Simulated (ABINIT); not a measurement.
## AgI (P6_3mc): how ε∞ follows the gap

The empty bands of AgI (P6_3mc) are shifted up rigidly by Δ, and ε∞ along x is computed for each shift. x, y and z are the Cartesian axes of the input cell.

Symmetry: P6_3mc, No. 186, hexagonal system. The conventional cell has a = 4.590 Å, b = 4.590 Å, c = 7.520 Å, α = 90.00°, β = 90.00°, γ = 120.00°. Around I on site b lie 4 Ag at 2.78 to 2.82 Å. Around Ag on site b lie 4 I at 2.78 to 2.82 Å.

Method: ABINIT 10.8.3, PBE, independent particles, k-mesh 9×9×5, Lorentzian half width 0.04 eV.

Launch of the response step: `optic optic.abi`. The series took 17.7 min in all, its band step included, on 4 threads of AMD EPYC (Zen 3), on a shared host.

| Δ (eV) | ε∞ along x |
| --- | --- |
| 0.00 | 5.495 |
| 0.40 | ? |
| 0.80 | 4.874 |
| 1.20 | 4.636 |
| 1.60 | 4.430 |
| 2.00 | 4.249 |

With one effective transition at E₀ and fixed dipole strength, ε∞ − 1 = A/(E₀ + Δ), so 1/(ε∞ − 1) is linear in Δ.

Working, on the rows shown:

| x = Δ (eV) | y = 1/(ε∞ − 1) |
| --- | --- |
| 0 | 0.222469 |
| 0.8 | 0.258131 |
| 1.2 | 0.275028 |
| 1.6 | 0.291545 |
| 2 | 0.307787 |

Means: x̄ = 1.12, ȳ = 0.27099. Σ(x − x̄)(y − ȳ) = 0.101, Σ(x − x̄)² = 2.368. Slope = 0.101 / 2.368 = 0.04266; intercept = ȳ − slope · x̄ = 0.22321. Turned back into ε∞ along x, the line misses the rows shown by at most 0.015.

Problem. Fill in the last column of the withheld row.

Solution. At x = 0.4 the line gives y = 0.24027, that is 5.162. The run gave 5.154, so the interpolation is off by 0.0079, 0.6 % of the range in the table.

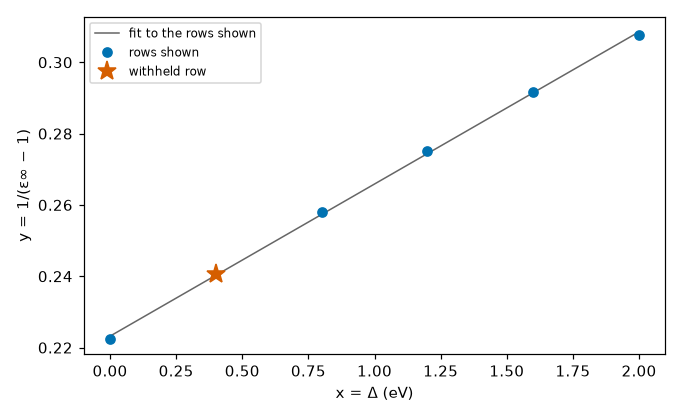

Refitted with all rows, the slope is 0.04257 and the intercept 0.22338. These give E₀ = intercept/slope = 5.2 eV, far above the least direct gap of 1.37 eV: most of the screening comes from transitions well over the edge. Over the first step ε∞ falls by 15 % per eV. The cell comes from an older database entry, whose edges can be off by a per cent or so. Excitons are left out and so are local fields; PBE gaps are as a rule too small. The values come from a sum over the points of one k-mesh and carry its error, which grows as the direct gap shrinks. Spin-orbit coupling is left out.
